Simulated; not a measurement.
# Atoms in PdTe₂

Merenskyite (PdTe₂) (space group P3̄m1, No. 164), a = 3.992 Å and c = 4.944 Å. The picture shows the structure after relaxing cell and atoms with PBEsol with D3(BJ) dispersion.

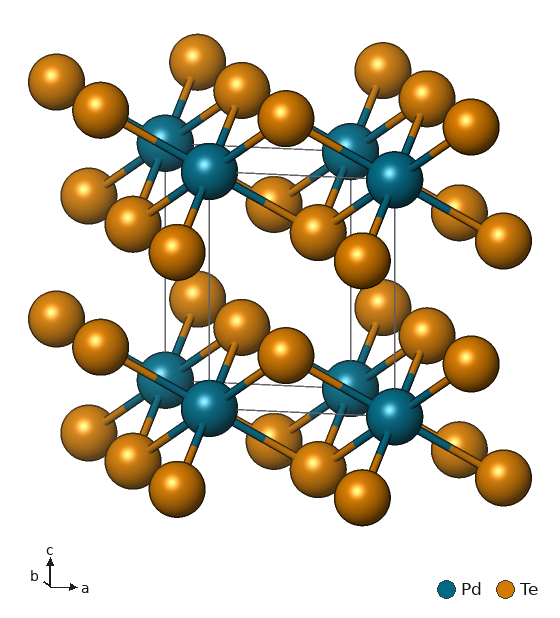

The frame is the conventional cell. Atoms beyond the cell are drawn where they complete the neighbours of those inside.

## Read from the plot

1. By how many Te atoms is Pd surrounded, and in which shape?
2. And seen from Te: to which atoms is it bound?
3. Which formula do these two numbers give?

## Answers

1. Six Te, at the corners of a distorted octahedron, 2.67 Å away.
2. To three Pd.
3. Each Pd has 6 bonds to Te and each Te has 3 to Pd, so there are 6/3 = 2 Te for each Pd: PdTe₂.

The run (cell relaxation, PBEsol+D3(BJ), Te2Pd, 3 atoms, k-mesh 15×15×10, cutoff 420 eV) took 19 s on 4 threads of AMD EPYC 9R14 (Zen 4), shared host.
